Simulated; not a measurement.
# SiN+ (singlet): B97M-V, PBE0 over a scan of the distance Si1–N2, cc-pVDZ

Aim: run SiN+ (singlet) with these functionals over a scan of the distance Si1–N2, and hold them against the top wave-function level at the same points.

Computed with an electronic-structure code, Gaussian basis. Level: cc-pVDZ, all electrons in the functionals.

To be run: B97M-V, PBE0, at 1.271 Å; 1.375 Å; 1.558 Å; 1.689 Å; 1.926 Å; 2.126 Å; 2.508 Å; 2.853 Å; 3.342 Å; 4.194 Å; 5.269 Å.

24 further runs of the same task are left out: 2 for a known fault of the program, 18 that didn't finish, 4 set aside as unsound or not needed.

**1. What is computed**

The geometry derives from a PBE0/def2-TZVP stationary point (not a proven minimum). One bond is set to the value named and the two fragments are kept rigid.

2 atoms, charge 1, spin multiplicity 1.

Atoms are counted from 1 here; the program's logs count them from 0.

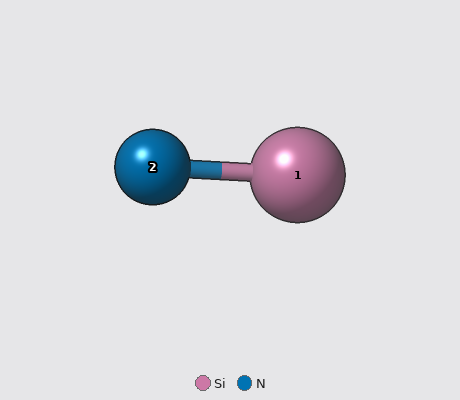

The structure; silicon pink, nitrogen blue; atoms are numbered from 1 in the order of the file.

No dispersion term is added; B97M-V holds VV10 nonlocal correlation.

The geometry shown and the zero of energy belong to the point 1.558 Å. The yardstick, UCCSD(T), and other wave-function levels (R restricted, U unrestricted, valence and pair active spaces) come from earlier runs.

**2. B97M-V, 1.271 Å**

Input file in.yaml:

```yaml
crystal:
  periodic: [false, false, false]
  atoms:
    - {symbol: Si, position_ang: [0.000000, 0.000000, 0.000000]}
    - {symbol: N, position_ang: [0.000000, 0.000000, 1.271000]}
basis:
  gaussian: {orbitals: cc-pVDZ}
total_charge: 1
magnetization: {spin_polarized: true, initial_magnetization: 0}
hamiltonian: {xc: {name: B97M-V}}
```

Command:

```bash
> dft run in.yaml --threads 1 --pin off --events-out ev --progress --plain --max-ram 2393MiB
```

Log, cut to the lines that bear on the results:

```text
Functional definition: B97M-V
  name "B97M-V"
  cite "Mardirossian & Head-Gordon, J. Chem. Phys. 142, 074111 (2015) doi:10.1063/1.4907719"
  cite "Becke, J. Chem. Phys. 107, 8554 (1997) doi:10.1063/1.475007"
  cite "Vydrov & Van Voorhis, J. Chem. Phys. 133, 244103 (2010) doi:10.1063/1.3521275"
  # Of w^i u^j: cxij and so on, Table III.
[...]
  gx(w, u) = cx00 + cx01*u + cx02*u^2 + (cx10 + cx11*u)*w
  gss(w, u) = css00 + css02*u^2 + css10*w + (css32*w^3 + css42*w^4)*u^2
  gos(w, u) = cos00 + cos01*u + cos03*u^3 + cos10*w + cos32*w^3*u^2
[...]
      + integral(e_c_pw_mod_opposite_spin*gos(b97_w_opposite, b97_u_opposite)) + vv10(b, c)
321 factors; integrals over basis functions are off by at most 9.7e-4 eV
[...]
mean field -9346.40827143 eV, -343.4741687522 hartree, gradient 2.0e-5 eV, S^2 0.509319; 5 other end points of the search recorded, 0 dependent functions left out
reference -9346.40830677 eV, -343.4741700508 hartree; 10, 10 occupied and 22, 22 virtual orbitals, 321 factors
Total energy: -9346.40830677 eV, -343.4741700508 hartree
```

It took 7 s on 1 thread of Arm Neoverse V1, shared host.

From the report: ⟨S²⟩ of the determinant 0.509 (pure singlet: 0.00). The determinant is far from a pure spin state, so its energy mixes those of several spin states (harmless only where they are near-degenerate, as at dissociation).

**3. B97M-V, 1.375 Å**

Changes to in.yaml since step 2:

```diff
@@ -4,3 +4,3 @@
     - {symbol: Si, position_ang: [0.000000, 0.000000, 0.000000]}
-    - {symbol: N, position_ang: [0.000000, 0.000000, 1.271000]}
+    - {symbol: N, position_ang: [0.000000, 0.000000, 1.375000]}
 basis:
```

Launched as before.

Log, cut to the lines that bear on the results:

```text
Functional definition: B97M-V
  name "B97M-V"
  cite "Mardirossian & Head-Gordon, J. Chem. Phys. 142, 074111 (2015) doi:10.1063/1.4907719"
  cite "Becke, J. Chem. Phys. 107, 8554 (1997) doi:10.1063/1.475007"
  cite "Vydrov & Van Voorhis, J. Chem. Phys. 133, 244103 (2010) doi:10.1063/1.3521275"
  # Of w^i u^j: cxij and so on, Table III.
[...]
  gx(w, u) = cx00 + cx01*u + cx02*u^2 + (cx10 + cx11*u)*w
[...]
      + integral(e_c_pw_mod_opposite_spin*gos(b97_w_opposite, b97_u_opposite)) + vv10(b, c)
321 factors; integrals over basis functions are off by at most 8.7e-4 eV
[...]
mean field -9348.85936819 eV, -343.5642448965 hartree, gradient 2.8e-6 eV, S^2 0.668052; 14 other end points of the search recorded, 0 dependent functions left out
reference -9348.85940220 eV, -343.5642461462 hartree; 10, 10 occupied and 22, 22 virtual orbitals, 321 factors
Total energy: -9348.85940220 eV, -343.5642461462 hartree
```

Run time: 13 s. Hardware: 1 thread of Arm Neoverse V1, shared host.

From the report: ⟨S²⟩ of the determinant 0.668 (pure singlet: 0.00). The determinant is far from a pure spin state, so its energy mixes those of several spin states (harmless only where they are near-degenerate, as at dissociation).

**4. B97M-V, 1.558 Å**

Changes to in.yaml since step 3:

```diff
@@ -4,3 +4,3 @@
     - {symbol: Si, position_ang: [0.000000, 0.000000, 0.000000]}
-    - {symbol: N, position_ang: [0.000000, 0.000000, 1.375000]}
+    - {symbol: N, position_ang: [0.000000, 0.000000, 1.557600]}
 basis:
```

The command is unchanged.

Log, cut to the lines that bear on the results:

```text
Functional definition: B97M-V
  name "B97M-V"
  cite "Mardirossian & Head-Gordon, J. Chem. Phys. 142, 074111 (2015) doi:10.1063/1.4907719"
  cite "Becke, J. Chem. Phys. 107, 8554 (1997) doi:10.1063/1.475007"
  cite "Vydrov & Van Voorhis, J. Chem. Phys. 133, 244103 (2010) doi:10.1063/1.3521275"
  # Of w^i u^j: cxij and so on, Table III.
[...]
  gx(w, u) = cx00 + cx01*u + cx02*u^2 + (cx10 + cx11*u)*w
[...]
      + integral(e_c_pw_mod_opposite_spin*gos(b97_w_opposite, b97_u_opposite)) + vv10(b, c)
321 factors; integrals over basis functions are off by at most 7.5e-4 eV
[...]
mean field -9350.81881478 eV, -343.6362532305 hartree, gradient 5.0e-6 eV, S^2 1.010870; 20 other end points of the search recorded, 0 dependent functions left out
reference -9350.81884808 eV, -343.6362544544 hartree; 10, 10 occupied and 22, 22 virtual orbitals, 321 factors
Total energy: -9350.81884808 eV, -343.6362544544 hartree
```

Wall time 23 s (1 thread of Arm Neoverse V1, shared host).

From the report: ⟨S²⟩ of the determinant 1.011 (pure singlet: 0.00). The determinant is far from a pure spin state, so its energy mixes those of several spin states (harmless only where they are near-degenerate, as at dissociation).

**5. B97M-V, 1.689 Å**

Changes to in.yaml since step 4:

```diff
@@ -4,3 +4,3 @@
     - {symbol: Si, position_ang: [0.000000, 0.000000, 0.000000]}
-    - {symbol: N, position_ang: [0.000000, 0.000000, 1.557600]}
+    - {symbol: N, position_ang: [0.000000, 0.000000, 1.689000]}
 basis:
```

Launched as before.

Log, cut to the lines that bear on the results:

```text
Functional definition: B97M-V
  name "B97M-V"
  cite "Mardirossian & Head-Gordon, J. Chem. Phys. 142, 074111 (2015) doi:10.1063/1.4907719"
  cite "Becke, J. Chem. Phys. 107, 8554 (1997) doi:10.1063/1.475007"
  cite "Vydrov & Van Voorhis, J. Chem. Phys. 133, 244103 (2010) doi:10.1063/1.3521275"
  # Of w^i u^j: cxij and so on, Table III.
[...]
  gx(w, u) = cx00 + cx01*u + cx02*u^2 + (cx10 + cx11*u)*w
[...]
      + integral(e_c_pw_mod_opposite_spin*gos(b97_w_opposite, b97_u_opposite)) + vv10(b, c)
321 factors; integrals over basis functions are off by at most 6.3e-4 eV
[...]
mean field -9351.11083014 eV, -343.6469845972 hartree, gradient 4.3e-6 eV, S^2 1.012898; 15 other end points of the search recorded, 0 dependent functions left out
reference -9351.11086332 eV, -343.6469858164 hartree; 10, 10 occupied and 22, 22 virtual orbitals, 321 factors
Total energy: -9351.11086332 eV, -343.6469858164 hartree
```

Wall time 33 s (1 thread of Arm Neoverse V1, shared host).

From the report: ⟨S²⟩ of the determinant 1.013 (pure singlet: 0.00). The determinant is far from a pure spin state, so its energy mixes those of several spin states (harmless only where they are near-degenerate, as at dissociation).

From 1.558 Å: -6.7 kcal/mol.

**6. B97M-V, 1.926 Å**

Changes to in.yaml since step 5:

```diff
@@ -4,3 +4,3 @@
     - {symbol: Si, position_ang: [0.000000, 0.000000, 0.000000]}
-    - {symbol: N, position_ang: [0.000000, 0.000000, 1.689000]}
+    - {symbol: N, position_ang: [0.000000, 0.000000, 1.926000]}
 basis:
```

The command is unchanged.

Log, cut to the lines that bear on the results:

```text
Functional definition: B97M-V
  name "B97M-V"
  cite "Mardirossian & Head-Gordon, J. Chem. Phys. 142, 074111 (2015) doi:10.1063/1.4907719"
  cite "Becke, J. Chem. Phys. 107, 8554 (1997) doi:10.1063/1.475007"
  cite "Vydrov & Van Voorhis, J. Chem. Phys. 133, 244103 (2010) doi:10.1063/1.3521275"
  # Of w^i u^j: cxij and so on, Table III.
[...]
  gx(w, u) = cx00 + cx01*u + cx02*u^2 + (cx10 + cx11*u)*w
[...]
      + integral(e_c_pw_mod_opposite_spin*gos(b97_w_opposite, b97_u_opposite)) + vv10(b, c)
321 factors; integrals over basis functions are off by at most 7.9e-4 eV
[...]
mean field -9351.14217646 eV, -343.6481365531 hartree, gradient 2.2e-6 eV, S^2 1.003625; 10 other end points of the search recorded, 0 dependent functions left out
reference -9351.14221000 eV, -343.6481377856 hartree; 10, 10 occupied and 22, 22 virtual orbitals, 321 factors
Total energy: -9351.14221000 eV, -343.6481377856 hartree
```

Wall time 13 s (1 thread of Arm Neoverse V1, shared host).

From the report: ⟨S²⟩ of the determinant 1.004 (pure singlet: 0.00). The determinant is far from a pure spin state, so its energy mixes those of several spin states (harmless only where they are near-degenerate, as at dissociation).

From 1.558 Å: -7.5 kcal/mol.

**7. B97M-V, 2.126 Å**

Changes to in.yaml since step 6:

```diff
@@ -4,3 +4,3 @@
     - {symbol: Si, position_ang: [0.000000, 0.000000, 0.000000]}
-    - {symbol: N, position_ang: [0.000000, 0.000000, 1.926000]}
+    - {symbol: N, position_ang: [0.000000, 0.000000, 2.126000]}
 basis:
```

Same command.

Log, cut to the lines that bear on the results:

```text
Functional definition: B97M-V
  name "B97M-V"
  cite "Mardirossian & Head-Gordon, J. Chem. Phys. 142, 074111 (2015) doi:10.1063/1.4907719"
  cite "Becke, J. Chem. Phys. 107, 8554 (1997) doi:10.1063/1.475007"
  cite "Vydrov & Van Voorhis, J. Chem. Phys. 133, 244103 (2010) doi:10.1063/1.3521275"
  # Of w^i u^j: cxij and so on, Table III.
[...]
  gx(w, u) = cx00 + cx01*u + cx02*u^2 + (cx10 + cx11*u)*w
[...]
      + integral(e_c_pw_mod_opposite_spin*gos(b97_w_opposite, b97_u_opposite)) + vv10(b, c)
321 factors; integrals over basis functions are off by at most 8.1e-4 eV
[...]
mean field -9350.64414998 eV, -343.6298344175 hartree, gradient 1.6e-5 eV, S^2 1.003586; 11 other end points of the search recorded, 0 dependent functions left out
reference -9350.64418421 eV, -343.6298356755 hartree; 10, 10 occupied and 22, 22 virtual orbitals, 321 factors
Total energy: -9350.64418421 eV, -343.6298356755 hartree
```

Wall time 19 s (1 thread of Arm Neoverse V1, shared host).

From the report: ⟨S²⟩ of the determinant 1.004 (pure singlet: 0.00). The determinant is far from a pure spin state, so its energy mixes those of several spin states (harmless only where they are near-degenerate, as at dissociation).

From 1.558 Å: +4.0 kcal/mol.

**8. B97M-V, 2.508 Å**

Changes to in.yaml since step 7:

```diff
@@ -4,3 +4,3 @@
     - {symbol: Si, position_ang: [0.000000, 0.000000, 0.000000]}
-    - {symbol: N, position_ang: [0.000000, 0.000000, 2.126000]}
+    - {symbol: N, position_ang: [0.000000, 0.000000, 2.508000]}
 basis:
```

Launched as before.

Log, cut to the lines that bear on the results:

```text
Functional definition: B97M-V
  name "B97M-V"
  cite "Mardirossian & Head-Gordon, J. Chem. Phys. 142, 074111 (2015) doi:10.1063/1.4907719"
  cite "Becke, J. Chem. Phys. 107, 8554 (1997) doi:10.1063/1.475007"
  cite "Vydrov & Van Voorhis, J. Chem. Phys. 133, 244103 (2010) doi:10.1063/1.3521275"
  # Of w^i u^j: cxij and so on, Table III.
[...]
  gx(w, u) = cx00 + cx01*u + cx02*u^2 + (cx10 + cx11*u)*w
[...]
      + integral(e_c_pw_mod_opposite_spin*gos(b97_w_opposite, b97_u_opposite)) + vv10(b, c)
321 factors; integrals over basis functions are off by at most 6.3e-4 eV
[...]
mean field -9349.37702989 eV, -343.5832686132 hartree, gradient 2.1e-5 eV, S^2 1.003471; 13 other end points of the search recorded, 0 dependent functions left out
reference -9349.37706507 eV, -343.5832699060 hartree; 10, 10 occupied and 22, 22 virtual orbitals, 321 factors
Total energy: -9349.37706507 eV, -343.5832699060 hartree
```

Run time: 23 s. Hardware: 1 thread of Arm Neoverse V1, shared host.

From the report: ⟨S²⟩ of the determinant 1.003 (pure singlet: 0.00). The determinant is far from a pure spin state, so its energy mixes those of several spin states (harmless only where they are near-degenerate, as at dissociation).

From 1.558 Å: +33.2 kcal/mol.

**9. B97M-V, 2.853 Å**

Changes to in.yaml since step 8:

```diff
@@ -4,3 +4,3 @@
     - {symbol: Si, position_ang: [0.000000, 0.000000, 0.000000]}
-    - {symbol: N, position_ang: [0.000000, 0.000000, 2.508000]}
+    - {symbol: N, position_ang: [0.000000, 0.000000, 2.853000]}
 basis:
```

Launched as before.

Log, cut to the lines that bear on the results:

```text
Functional definition: B97M-V
  name "B97M-V"
  cite "Mardirossian & Head-Gordon, J. Chem. Phys. 142, 074111 (2015) doi:10.1063/1.4907719"
  cite "Becke, J. Chem. Phys. 107, 8554 (1997) doi:10.1063/1.475007"
  cite "Vydrov & Van Voorhis, J. Chem. Phys. 133, 244103 (2010) doi:10.1063/1.3521275"
  # Of w^i u^j: cxij and so on, Table III.
[...]
  gx(w, u) = cx00 + cx01*u + cx02*u^2 + (cx10 + cx11*u)*w
[...]
      + integral(e_c_pw_mod_opposite_spin*gos(b97_w_opposite, b97_u_opposite)) + vv10(b, c)
321 factors; integrals over basis functions are off by at most 7.1e-4 eV
[...]
mean field -9348.42506328 eV, -343.5482844856 hartree, gradient 4.7e-6 eV, S^2 1.273646; 26 other end points of the search recorded, 0 dependent functions left out
reference -9348.42509984 eV, -343.5482858288 hartree; 10, 10 occupied and 22, 22 virtual orbitals, 321 factors
Total energy: -9348.42509984 eV, -343.5482858288 hartree
```

Wall time 38 s (1 thread of Arm Neoverse V1, shared host).

From the report: ⟨S²⟩ of the determinant 1.274 (pure singlet: 0.00). The determinant is far from a pure spin state, so its energy mixes those of several spin states (harmless only where they are near-degenerate, as at dissociation).

From 1.558 Å: +55.2 kcal/mol.

**10. B97M-V, 3.342 Å**

Changes to in.yaml since step 9:

```diff
@@ -4,3 +4,3 @@
     - {symbol: Si, position_ang: [0.000000, 0.000000, 0.000000]}
-    - {symbol: N, position_ang: [0.000000, 0.000000, 2.853000]}
+    - {symbol: N, position_ang: [0.000000, 0.000000, 3.342000]}
 basis:
```

Launched as before.

Log, cut to the lines that bear on the results:

```text
Functional definition: B97M-V
  name "B97M-V"
  cite "Mardirossian & Head-Gordon, J. Chem. Phys. 142, 074111 (2015) doi:10.1063/1.4907719"
  cite "Becke, J. Chem. Phys. 107, 8554 (1997) doi:10.1063/1.475007"
  cite "Vydrov & Van Voorhis, J. Chem. Phys. 133, 244103 (2010) doi:10.1063/1.3521275"
  # Of w^i u^j: cxij and so on, Table III.
[...]
  gx(w, u) = cx00 + cx01*u + cx02*u^2 + (cx10 + cx11*u)*w
[...]
      + integral(e_c_pw_mod_opposite_spin*gos(b97_w_opposite, b97_u_opposite)) + vv10(b, c)
321 factors; integrals over basis functions are off by at most 6.8e-4 eV
[...]
mean field -9348.00225685 eV, -343.5327466359 hartree, gradient 1.6e-6 eV, S^2 1.996405; 17 other end points of the search recorded, 0 dependent functions left out
reference -9348.00229435 eV, -343.5327480137 hartree; 10, 10 occupied and 22, 22 virtual orbitals, 321 factors
Total energy: -9348.00229435 eV, -343.5327480137 hartree
```

Run time: 45 s. Hardware: 1 thread of Arm Neoverse V1, shared host.

From the report: ⟨S²⟩ of the determinant 1.996 (pure singlet: 0.00). The determinant is far from a pure spin state, so its energy mixes those of several spin states (harmless only where they are near-degenerate, as at dissociation).

From 1.558 Å: +65.0 kcal/mol.

**11. B97M-V, 4.194 Å**

Changes to in.yaml since step 10:

```diff
@@ -4,3 +4,3 @@
     - {symbol: Si, position_ang: [0.000000, 0.000000, 0.000000]}
-    - {symbol: N, position_ang: [0.000000, 0.000000, 3.342000]}
+    - {symbol: N, position_ang: [0.000000, 0.000000, 4.194000]}
 basis:
```

Same command.

Log, cut to the lines that bear on the results:

```text
Functional definition: B97M-V
  name "B97M-V"
  cite "Mardirossian & Head-Gordon, J. Chem. Phys. 142, 074111 (2015) doi:10.1063/1.4907719"
  cite "Becke, J. Chem. Phys. 107, 8554 (1997) doi:10.1063/1.475007"
  cite "Vydrov & Van Voorhis, J. Chem. Phys. 133, 244103 (2010) doi:10.1063/1.3521275"
  # Of w^i u^j: cxij and so on, Table III.
[...]
  gx(w, u) = cx00 + cx01*u + cx02*u^2 + (cx10 + cx11*u)*w
[...]
      + integral(e_c_pw_mod_opposite_spin*gos(b97_w_opposite, b97_u_opposite)) + vv10(b, c)
322 factors; integrals over basis functions are off by at most 2.5e-4 eV
[...]
mean field -9347.79626975 eV, -343.5251767495 hartree, gradient 1.3e-6 eV, S^2 2.007034; 22 other end points of the search recorded, 0 dependent functions left out
reference -9347.79630984 eV, -343.5251782228 hartree; 10, 10 occupied and 22, 22 virtual orbitals, 322 factors
Total energy: -9347.79630984 eV, -343.5251782228 hartree
```

It took 47 s on 1 thread of Arm Neoverse V1, shared host.

From the report: ⟨S²⟩ of the determinant 2.007 (pure singlet: 0.00). The determinant is far from a pure spin state, so its energy mixes those of several spin states (harmless only where they are near-degenerate, as at dissociation).

From 1.558 Å: +69.7 kcal/mol.

**12. B97M-V, 5.269 Å**

Changes to in.yaml since step 11:

```diff
@@ -4,3 +4,3 @@
     - {symbol: Si, position_ang: [0.000000, 0.000000, 0.000000]}
-    - {symbol: N, position_ang: [0.000000, 0.000000, 4.194000]}
+    - {symbol: N, position_ang: [0.000000, 0.000000, 5.269000]}
 basis:
```

The command is unchanged.

Log, cut to the lines that bear on the results:

```text
Functional definition: B97M-V
  name "B97M-V"
  cite "Mardirossian & Head-Gordon, J. Chem. Phys. 142, 074111 (2015) doi:10.1063/1.4907719"
  cite "Becke, J. Chem. Phys. 107, 8554 (1997) doi:10.1063/1.475007"
  cite "Vydrov & Van Voorhis, J. Chem. Phys. 133, 244103 (2010) doi:10.1063/1.3521275"
  # Of w^i u^j: cxij and so on, Table III.
[...]
  gx(w, u) = cx00 + cx01*u + cx02*u^2 + (cx10 + cx11*u)*w
[...]
      + integral(e_c_pw_mod_opposite_spin*gos(b97_w_opposite, b97_u_opposite)) + vv10(b, c)
321 factors; integrals over basis functions are off by at most 1.5e-4 eV
[...]
mean field -9347.74210763 eV, -343.5231863283 hartree, gradient 2.7e-6 eV, S^2 2.007472; 29 other end points of the search recorded, 0 dependent functions left out
reference -9347.74214994 eV, -343.5231878831 hartree; 10, 10 occupied and 22, 22 virtual orbitals, 321 factors
Total energy: -9347.74214994 eV, -343.5231878831 hartree
```

Run time: 65 s. Hardware: 1 thread of Arm Neoverse V1, shared host.

From the report: ⟨S²⟩ of the determinant 2.007 (pure singlet: 0.00). The determinant is far from a pure spin state, so its energy mixes those of several spin states (harmless only where they are near-degenerate, as at dissociation).

From 1.558 Å: +71.0 kcal/mol.

**13. PBE0, 1.271 Å**

Input file in.yaml:

```yaml
crystal:
  periodic: [false, false, false]
  atoms:
    - {symbol: Si, position_ang: [0.000000, 0.000000, 0.000000]}
    - {symbol: N, position_ang: [0.000000, 0.000000, 1.271000]}
basis:
  gaussian: {orbitals: cc-pVDZ}
total_charge: 1
magnetization: {spin_polarized: true, initial_magnetization: 0}
hamiltonian: {xc: {name: PBE0}}
output: {forces: true, orbitals: {seedname: orbitals}}
```

Launched as before.

Log, cut to the lines that bear on the results:

```text
Functional definition: PBE0
  name "PBE0"
  cite "Adamo & Barone, J. Chem. Phys. 110, 6158 (1999) doi:10.1063/1.478522"
  cite "Perdew, Burke & Ernzerhof, Phys. Rev. Lett. 77, 3865 (1996) doi:10.1103/PhysRevLett.77.3865"
  parent pbe
[...]
321 factors; integrals over basis functions are off by at most 9.7e-4 eV
[...]
mean field -9343.44461689 eV, -343.3652564565 hartree, gradient 9.1e-6 eV, S^2 0.646038; 6 other end points of the search recorded, 0 dependent functions left out
[...]
reference -9343.44463586 eV, -343.3652571535 hartree; 10, 10 occupied and 22, 22 virtual orbitals, 321 factors
Total energy: -9343.44463586 eV, -343.3652571535 hartree
Atom 0 at     0.000000     0.000000     0.000000 Å, force    -0.000000    -0.000000   -32.429449 eV/Å
Atom 1 at     0.000000     0.000000     1.271000 Å, force     0.000000     0.000000    32.429449 eV/Å
Dipole moment:     0.000000    -0.000000    -0.715823 e Å
```

It took 2.6 s on 1 thread of Arm Neoverse V1, shared host.

From the report: ⟨S²⟩ of the determinant 0.646 (pure singlet: 0.00). The determinant is far from a pure spin state, so its energy mixes those of several spin states (harmless only where they are near-degenerate, as at dissociation).

(Part 1 of 3 ends here.)
